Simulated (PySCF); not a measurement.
# C2H6Si (Si(vinyl)H3): PBE/aug-cc-pVDZ

What is the vertical ionisation energy of C2H6Si (Si(vinyl)H3) at PBE/aug-cc-pVDZ? Input form: a Python script.

The results are computed with PySCF 2.14.0.

**1. The structure to begin with**

The species is C2H6Si (9 atoms), meant as a singlet with charge 0. As SMILES, `[H][Si]([H])([H])C=C`. The coordinates come from a GFN2-xTB relaxation.

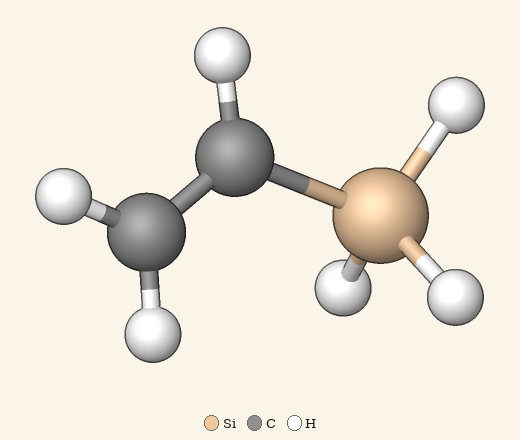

The structure, seen from a chosen angle (silicon light orange, carbon grey, hydrogen white).

**2. A single-point energy at PBE/aug-cc-pVDZ**

File calc.py:

```python
from pyscf import gto, dft

system = gto.M(
    atom='''
Si    -0.334028     0.597286    -2.383738
C     -0.362733     0.582962     1.177110
C      0.691356    -1.192984     2.588849
H     -1.305139     2.131422     2.130874
H      1.655381    -2.786193     1.759203
H      0.646721    -1.155681     4.629923
H      2.278311     0.607131    -3.300463
H     -1.642626     2.872289    -3.261573
H     -1.627243    -1.656213    -3.340204
''',
    max_memory=1860,
    basis='aug-cc-pvdz',
    verbose=4,
    unit='bohr',
    spin=0,
)

mf = dft.RKS(system, xc='pbe')
mf.conv_tol = 1e-10
mf.grids.level = 1
mf.kernel()
if not mf.converged:
    mf = mf.newton().run(mf.mo_coeff, mf.mo_occ)

etot = mf.e_tot
print(f'total energy: {etot:.8f} hartree')
```

On the command line:

```bash
$ OMP_NUM_THREADS=1 python calc.py
```

Standard output:

```text
PySCF version 2.14.0

[INPUT] num. atoms = 9
[INPUT] num. electrons = 32
[INPUT] charge = 0
[INPUT] spin (= nelec alpha-beta = 2S) = 0
[INPUT] symmetry False subgroup None
[INPUT] Mole.unit = bohr
[INPUT] Symbol           X                Y                Z      unit          X                Y                Z       unit  Magmom
[INPUT]  1 Si    -0.176760005409   0.316070139602  -1.261419826404 AA   -0.334028000000   0.597286000000  -2.383738000000 Bohr   0.0
[INPUT]  2 C     -0.191950037249   0.308490205232   0.622899786746 AA   -0.362733000000   0.582962000000   1.177110000000 Bohr   0.0
[INPUT]  3 C      0.365849839833  -0.631299945792   1.369959893313 AA    0.691356000000  -1.192984000000   2.588849000000 Bohr   0.0
[INPUT]  4 H     -0.690649815883   1.127899949254   1.127609960142 AA   -1.305139000000   2.131422000000   2.130874000000 Bohr   0.0
[INPUT]  5 H      0.875989900590  -1.474389840825   0.930930136982 AA    1.655381000000  -2.786193000000   1.759203000000 Bohr   0.0
[INPUT]  6 H      0.342230015023  -0.611560048293   2.450049739914 AA    0.646721000000  -1.155681000000   4.629923000000 Bohr   0.0
[INPUT]  7 H      1.205630260588   0.321279889243  -1.746529805085 AA    2.278311000000   0.607131000000  -3.300463000000 Bohr   0.0
[INPUT]  8 H     -0.869240245265   1.519949881976  -1.725950103352 AA   -1.642626000000   2.872289000000  -3.261573000000 Bohr   0.0
[INPUT]  9 H     -0.861099912229  -0.876430176029  -1.767559836624 AA   -1.627243000000  -1.656213000000  -3.340204000000 Bohr   0.0

nuclear repulsion = 98.146118155368
number of shells = 54
number of NR pGTOs = 186
number of NR cGTOs = 127
basis = aug-cc-pvdz
ecp = {}

******** <class 'pyscf.dft.rks.RKS'> ********
method = RKS
initial guess = minao
damping factor = 0
level_shift factor = 0
DIIS = <class 'pyscf.scf.diis.CDIIS'>
diis_start_cycle = 1
diis_space = 8
diis_damp = 0
SCF conv_tol = 1e-10
SCF conv_tol_grad = None
SCF max_cycles = 50
direct_scf = True
direct_scf_tol = 1e-13
XC library pyscf.dft.libxc version 7.0.0
    S. Lehtola, C. Steigemann, M. J.T. Oliveira, and M. A.L. Marques.,  SoftwareX 7, 1–5 (2018)
XC functionals = pbe
    J. P. Perdew, K. Burke, and M. Ernzerhof.,  Phys. Rev. Lett. 77, 3865 (1996)
    J. P. Perdew, K. Burke, and M. Ernzerhof.,  Phys. Rev. Lett. 78, 1396 (1997)
    J. P. Perdew, K. Burke, and M. Ernzerhof.,  Phys. Rev. Lett. 77, 3865 (1996)
    J. P. Perdew, K. Burke, and M. Ernzerhof.,  Phys. Rev. Lett. 78, 1396 (1997)
radial grids:
    Treutler-Ahlrichs [JCP 102, 346 (1995); DOI:10.1063/1.469408] (M4) radial grids

becke partition: Becke, JCP 88, 2547 (1988); DOI:10.1063/1.454033
pruning grids: <function nwchem_prune>
grids dens level: 1
symmetrized grids: False
atomic radii adjust function: <function treutler_atomic_radii_adjust>
small_rho_cutoff = 0
Set gradient conv threshold to 1e-05
Initial guess from minao.
tot grids = 31608
init E= -368.990242731191
  HOMO = -0.322334297763289  LUMO = -0.118820879480143  gap/eV = 5.53788
cycle= 1 E= -368.960701871191  delta_E= 0.0295  |g|= 0.389  |ddm|= 6.64
  HOMO = -0.16440564524072  LUMO = -0.00620509148889323  gap/eV = 4.30486
cycle= 2 E= -368.89603523204  delta_E= 0.0647  |g|= 0.605  |ddm|= 2.32
  HOMO = -0.252304030787746  LUMO = -0.0607088327010112  gap/eV = 5.21357
cycle= 3 E= -369.004813691777  delta_E= -0.109  |g|= 0.0597  |ddm|= 1.37
  HOMO = -0.251360434429841  LUMO = -0.0590441952756069  gap/eV = 5.23319
cycle= 4 E= -369.005228496863  delta_E= -0.000415  |g|= 0.0521  |ddm|= 0.185
  HOMO = -0.250060875477216  LUMO = -0.0582088602621269  gap/eV = 5.22056
cycle= 5 E= -369.005978577498  delta_E= -0.00075  |g|= 0.00785  |ddm|= 0.0686
  HOMO = -0.250340162880408  LUMO = -0.0585464075540405  gap/eV = 5.21897
cycle= 6 E= -369.00600214008  delta_E= -2.36e-05  |g|= 0.000722  |ddm|= 0.0165
  HOMO = -0.250277485279047  LUMO = -0.0584667749672589  gap/eV = 5.21944
cycle= 7 E= -369.006002357681  delta_E= -2.18e-07  |g|= 0.000107  |ddm|= 0.00215
  HOMO = -0.250275877447263  LUMO = -0.0584651325414431  gap/eV = 5.21944
cycle= 8 E= -369.00600236163  delta_E= -3.95e-09  |g|= 3.07e-05  |ddm|= 0.000442
  HOMO = -0.250279067014819  LUMO = -0.0584687571616844  gap/eV = 5.21942
cycle= 9 E= -369.006002361989  delta_E= -3.59e-10  |g|= 6.66e-06  |ddm|= 8.39e-05
  HOMO = -0.250279852159499  LUMO = -0.058469175079904  gap/eV = 5.21943
cycle= 10 E= -369.006002362005  delta_E= -1.58e-11  |g|= 1.32e-06  |ddm|= 1.83e-05
  HOMO = -0.250279543157228  LUMO = -0.0584689294864562  gap/eV = 5.21943
Extra cycle  E= -369.006002362001  delta_E= 3.58e-12  |g|= 1.32e-06  |ddm|= 7.34e-06
converged SCF energy = -369.006002362001
total energy: -369.00600236 hartree
```

Run time: 5.7 s. Hardware: 1 thread of Arm Neoverse V1, shared host; peak memory 0.51 GiB.

**3. The doublet cation, same level**

File job.py:

```python
from pyscf import gto, dft

mol = gto.M(
    atom='''
Si    -0.334028     0.597286    -2.383738
C     -0.362733     0.582962     1.177110
C      0.691356    -1.192984     2.588849
H     -1.305139     2.131422     2.130874
H      1.655381    -2.786193     1.759203
H      0.646721    -1.155681     4.629923
H      2.278311     0.607131    -3.300463
H     -1.642626     2.872289    -3.261573
H     -1.627243    -1.656213    -3.340204
''',
    max_memory=1860,
    basis='aug-cc-pvdz',
    charge=1,
    unit='bohr',
    spin=1,
    verbose=4,
)

myscf = dft.UKS(mol, xc='pbe')
myscf.conv_tol = 1e-10
myscf.grids.level = 1
myscf.kernel()
if not myscf.converged:
    myscf = myscf.newton().run(myscf.mo_coeff, myscf.mo_occ)

etot = myscf.e_tot
print('E = %.10f Eh' % etot)
```

On the command line:

```bash
$ OMP_NUM_THREADS=1 python job.py
```

Standard output:

```text
PySCF version 2.14.0

[INPUT] num. atoms = 9
[INPUT] num. electrons = 31
[INPUT] charge = 1
[INPUT] spin (= nelec alpha-beta = 2S) = 1
[INPUT] symmetry False subgroup None
[INPUT] Mole.unit = bohr
[INPUT] Symbol           X                Y                Z      unit          X                Y                Z       unit  Magmom
[INPUT]  1 Si    -0.176760005409   0.316070139602  -1.261419826404 AA   -0.334028000000   0.597286000000  -2.383738000000 Bohr   0.0
[INPUT]  2 C     -0.191950037249   0.308490205232   0.622899786746 AA   -0.362733000000   0.582962000000   1.177110000000 Bohr   0.0
[INPUT]  3 C      0.365849839833  -0.631299945792   1.369959893313 AA    0.691356000000  -1.192984000000   2.588849000000 Bohr   0.0
[INPUT]  4 H     -0.690649815883   1.127899949254   1.127609960142 AA   -1.305139000000   2.131422000000   2.130874000000 Bohr   0.0
[INPUT]  5 H      0.875989900590  -1.474389840825   0.930930136982 AA    1.655381000000  -2.786193000000   1.759203000000 Bohr   0.0
[INPUT]  6 H      0.342230015023  -0.611560048293   2.450049739914 AA    0.646721000000  -1.155681000000   4.629923000000 Bohr   0.0
[INPUT]  7 H      1.205630260588   0.321279889243  -1.746529805085 AA    2.278311000000   0.607131000000  -3.300463000000 Bohr   0.0
[INPUT]  8 H     -0.869240245265   1.519949881976  -1.725950103352 AA   -1.642626000000   2.872289000000  -3.261573000000 Bohr   0.0
[INPUT]  9 H     -0.861099912229  -0.876430176029  -1.767559836624 AA   -1.627243000000  -1.656213000000  -3.340204000000 Bohr   0.0

nuclear repulsion = 98.146118155368
number of shells = 54
number of NR pGTOs = 186
number of NR cGTOs = 127
basis = aug-cc-pvdz
ecp = {}

******** <class 'pyscf.dft.uks.UKS'> ********
method = UKS
initial guess = minao
damping factor = 0
level_shift factor = 0
DIIS = <class 'pyscf.scf.diis.CDIIS'>
diis_start_cycle = 1
diis_space = 8
diis_damp = 0
SCF conv_tol = 1e-10
SCF conv_tol_grad = None
SCF max_cycles = 50
direct_scf = True
direct_scf_tol = 1e-13
number electrons alpha = 16  beta = 15
XC library pyscf.dft.libxc version 7.0.0
    S. Lehtola, C. Steigemann, M. J.T. Oliveira, and M. A.L. Marques.,  SoftwareX 7, 1–5 (2018)
XC functionals = pbe
    J. P. Perdew, K. Burke, and M. Ernzerhof.,  Phys. Rev. Lett. 77, 3865 (1996)
    J. P. Perdew, K. Burke, and M. Ernzerhof.,  Phys. Rev. Lett. 78, 1396 (1997)
    J. P. Perdew, K. Burke, and M. Ernzerhof.,  Phys. Rev. Lett. 77, 3865 (1996)
    J. P. Perdew, K. Burke, and M. Ernzerhof.,  Phys. Rev. Lett. 78, 1396 (1997)
radial grids:
    Treutler-Ahlrichs [JCP 102, 346 (1995); DOI:10.1063/1.469408] (M4) radial grids

becke partition: Becke, JCP 88, 2547 (1988); DOI:10.1063/1.454033
pruning grids: <function nwchem_prune>
grids dens level: 1
symmetrized grids: False
atomic radii adjust function: <function treutler_atomic_radii_adjust>
small_rho_cutoff = 0
Set gradient conv threshold to 1e-05
tot grids = 31608
init E= -368.990242731191
[... the frontier-level lines of each cycle are left out ...]


cycle= 1 E= -368.629654322554  delta_E= 0.361  |g|= 0.108  |ddm|= 4.69
cycle= 2 E= -368.63320333839  delta_E= -0.00355  |g|= 0.087  |ddm|= 0.835
cycle= 3 E= -368.636389930897  delta_E= -0.00319  |g|= 0.0472  |ddm|= 0.234
cycle= 4 E= -368.637059552628  delta_E= -0.00067  |g|= 0.0338  |ddm|= 0.117
cycle= 5 E= -368.638106556933  delta_E= -0.00105  |g|= 0.0107  |ddm|= 0.069
cycle= 6 E= -368.638177974906  delta_E= -7.14e-05  |g|= 0.00259  |ddm|= 0.0215
cycle= 7 E= -368.63818491588  delta_E= -6.94e-06  |g|= 0.000623  |ddm|= 0.00596
cycle= 8 E= -368.63818535984  delta_E= -4.44e-07  |g|= 0.000131  |ddm|= 0.00212
cycle= 9 E= -368.638185363137  delta_E= -3.3e-09  |g|= 0.000106  |ddm|= 0.000543
cycle= 10 E= -368.638185372865  delta_E= -9.73e-09  |g|= 4.77e-05  |ddm|= 0.0003
cycle= 11 E= -368.638185375391  delta_E= -2.53e-09  |g|= 9.19e-06  |ddm|= 0.000142
cycle= 12 E= -368.638185375467  delta_E= -7.51e-11  |g|= 3.34e-06  |ddm|= 2.84e-05
Extra cycle  E= -368.638185375346  delta_E= 1.21e-10  |g|= 1.16e-05  |ddm|= 2.43e-05
converged SCF energy = -368.638185375346  <S^2> = 0.75281234  2S+1 = 2.0028104
E = -368.6381853753 Eh
```

Wall time 9 s (1 thread of Arm Neoverse V1, shared host); peak memory 0.52 GiB.

**4. Results**

At PBE/aug-cc-pVDZ:

```
                                          quantity          value
                      singlet C2H6Si: total energy  -369.00600 Eh
                     singlet C2H6Si: dipole moment         0.55 D
                       singlet C2H6Si: HOMO energy       -6.81 eV
                       singlet C2H6Si: LUMO energy       -1.59 eV
                     singlet C2H6Si: HOMO–LUMO gap        5.22 eV
                      doublet cation: total energy  -368.63819 Eh
doublet cation: HOMO energy (highest over α and β)      -13.79 eV
 doublet cation: LUMO energy (lowest over α and β)      -13.15 eV
                              doublet cation: ⟨S²⟩          0.753
vertical ionisation energy (to the doublet cation)      10.009 eV
```

**Reading.** Removing an electron at fixed nuclei costs 10.01 eV (231 kcal/mol). −ε(HOMO) before ionisation, 6.81 eV, is 3.20 eV below this ionisation energy. Mulliken charges (singlet C2H6Si) run from -1.00 on Si1 to +0.80 on C3; in a basis this large or diffuse they mean little.
